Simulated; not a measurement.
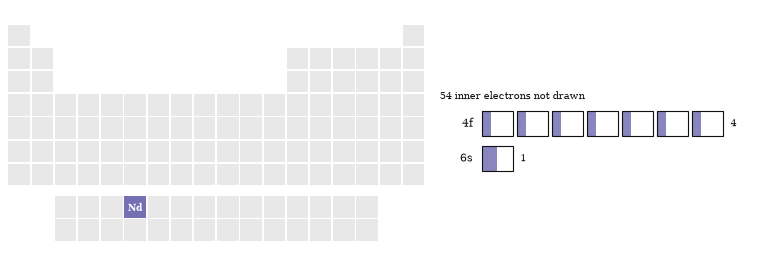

Figure 1. Left, the place of neodymium in the periodic table; right, the outer shells as the input fills them: a box for each of the 2l + 1 orbitals, shaded by the share of the shell that is filled, with the electron count at the right.

## Atomic calculation, with input and output: Nd⁺

The neodymium ion Nd⁺ in the configuration [Xe] 4f4 6s1 (open shells shared over both j by 2j + 1). Computed at this level: Dirac Kohn-Sham, PBE, spin-unpolarised, spherical densities, point nucleus (the in-house radial solver).

### The input
```
Z 60
configuration [Xe] 4f4 6s1
relativity Dirac
functional pbe,pbe
spin unpolarised
j_filling average
nucleus point
c 137.035999084
```

Energies in input and log are in hartree, lengths in bohr.

Hardware: 1 CPU thread, shared host.

### Log
```
1s1/2   1   2.0000       -1593.79070017
2s1/2   1   2.0000        -257.84902599
2p1/2   1   2.0000        -243.93645140
2p3/2   1   4.0000        -224.82374299
3s1/2   1   2.0000         -56.10960815
3p1/2   1   2.0000         -50.17224908
3p3/2   1   4.0000         -46.35668374
3d3/2   1   4.0000         -36.02490040
3d5/2   1   6.0000         -35.20018249
4s1/2   1   2.0000         -11.33132198
4p1/2   1   2.0000          -9.09115610
4p3/2   1   4.0000          -8.26410214
4d3/2   1   4.0000          -4.58477265
4d5/2   1   6.0000          -4.43867959
4f5/2   1   1.7143          -0.28924706
4f7/2   1   2.2857          -0.27435728
5s1/2   1   2.0000          -1.70402921
5p1/2   1   2.0000          -1.10795831
5p3/2   1   4.0000          -0.99669857
6s1/2   1   1.0000          -0.30119948
Etot -9629.662018326013
Ekin 10385.984378648154
Encl -23517.01349436921
Eh 3724.3399972106827
Exc -222.97289981563964
err 8.58646543234613e-09
it 15
```

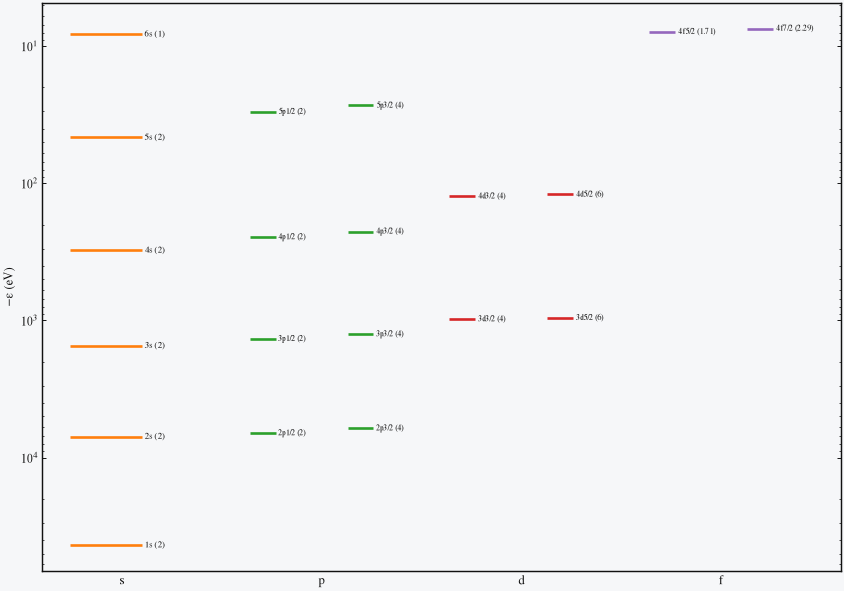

Figure 2. All occupied levels, on a logarithmic scale of binding energy, are drawn by angular momentum (occupations in brackets, the lower j at the left of each column). The highest occupied level is 4f7/2 at −7.47 eV. The highest 5 occupied levels, from the top down, are 4f7/2 (−7.47 eV), 4f5/2 (−7.87 eV), 6s (−8.20 eV), 5p3/2 (−27.1 eV), 5p1/2 (−30.1 eV). Spin-orbit splittings: 4f 0.405 eV, 5p 3.03 eV, 4d 3.98 eV, 4p 22.5 eV.

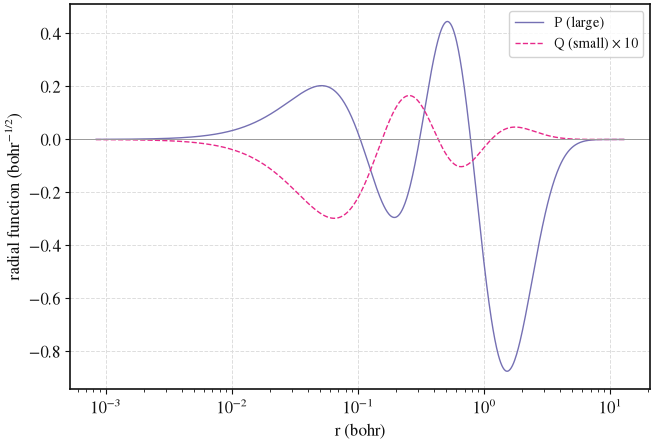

Figure 3. The large and small radial components of the 5p3/2 spinor. The spinor has κ = −2: the large component has l = 1 and 3 radial nodes (r = 0.104, 0.308 and 0.782 bohr), the small one has l = 2. The small component carries 0.016 % of the norm; ⟨r⟩ = 1.75 bohr and the eigenvalue is −27.1 eV.

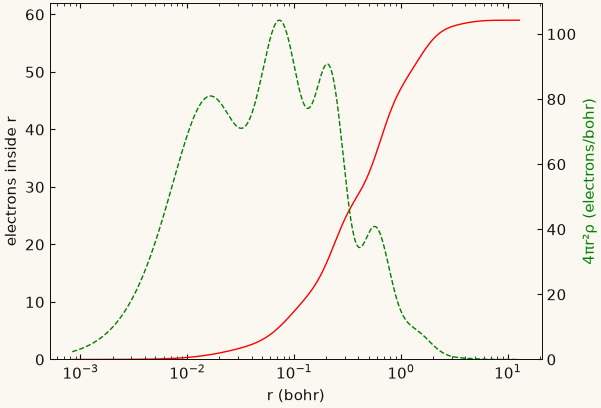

Figure 4. The number of electrons inside radius r (solid) and the radial density 4πr²ρ (dashed). The count levels off at 59 electrons. Half of them lie within 0.422 bohr, 90 % within 1.58 bohr and 99 % within 3.81 bohr. The radial density has minima at 0.0319, 0.135 and 0.413 bohr, where the count stands at 2.0, 11.2 and 29.2; these part the shells that the density resolves.

### Results in brief

- outcome: converged
- total energy: −9629.6620 hartree
- kinetic energy: 10385.9844 hartree
- electron–nucleus energy: −23517.0135 hartree
- Hartree energy: 3724.3400 hartree
- exchange–correlation energy: −222.972900 hartree
- radius at density 0.001 e/bohr³: 4.60 bohr
- SCF iterations: 15

The run behind this needed 0.17 s of wall time on one thread (processor not recorded).
